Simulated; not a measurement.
# Bands of Mg₂Ge along high-symmetry lines

Mg₂Ge, cubic, space group Fm3̄m (No. 225), with a = 6.378 Å. These bands were calculated with the PBE functional (a plane-wave cutoff of 420 eV and 6 × 6 × 6 k-points). Dots are the computed points. Zero is the top of the valence band.

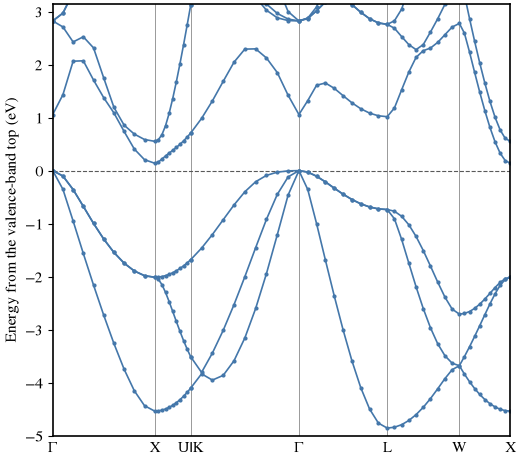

On the lines shown, the highest filled state is at Γ, the lowest empty one at X. That makes an indirect gap of 0.14 eV. Vertical transitions start at 1.06 eV, at Γ. The top valence bands (3 of them) reach down to −4.9 eV. Gaps from PBE tend to fall short of measured ones, often by a third or more. The run leaves out spin–orbit coupling, which splits some of these bands by up to a few tenths of an eV.

| point | highest filled (eV) | lowest empty (eV) | difference (eV) |
| --- | --- | --- | --- |
| Γ | 0.00 | 1.06 | 1.06 |
| X | −2.01 | 0.14 | 2.15 |
| U | −1.68 | 0.71 | 2.39 |
| K | −1.68 | 0.71 | 2.39 |
| L | −0.73 | 1.02 | 1.75 |
| W | −2.71 | 2.78 | 5.48 |

The run (SCF and bands, PBE, Mg2Ge, 3 atoms, k-mesh 6×6×6, cutoff 420 eV) took 1.3 s on 1 × NVIDIA GB200 (shared by up to 2 runs) with 24 threads of Arm Neoverse V2, shared host.
